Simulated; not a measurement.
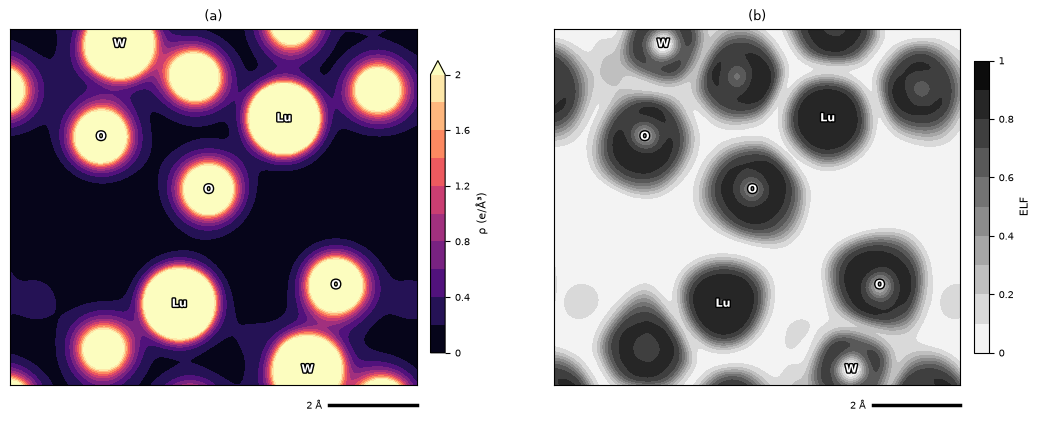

The picture shows: LuWO4 (amorphous cell). (a) valence charge density (pseudo); (b) ELF on the (111) plane of the calculation cell.

Not relaxed (largest force 1.0 eV/Å); spin-polarised.

The calculation used DFT PBEsol, scalar-relativistic, plane waves, PAW.

> What does the map show?

The section cuts through Lu, O and W sites. Atoms just off the plane (O, 0.3 Å away) can leave unmarked features too. W–O (2.03 Å): the density is about 0.84 e/Å³ at the midpoint; the ELF peaks at about 0.80 in the valence shell of O, 0.6 Å from its nucleus, and is about 0.20 at the midpoint. Between the atoms the lowest density in this plane is 0.01 e/Å³. The features right at Lu and W lie inside the PAW spheres, where the map follows smoothed inner orbitals and isn't to be read closely.

> Does the calculation give a band gap?

It is metallic or semimetallic at this level of theory: no gap opens.

Run time: the PBEsol single point behind this (18 atoms in its input) needed 45 s of wall time on 8 threads of Arm Neoverse V1, with a peak memory of 1.8 GiB. The host was shared, so the time is rough. The program was a development build.
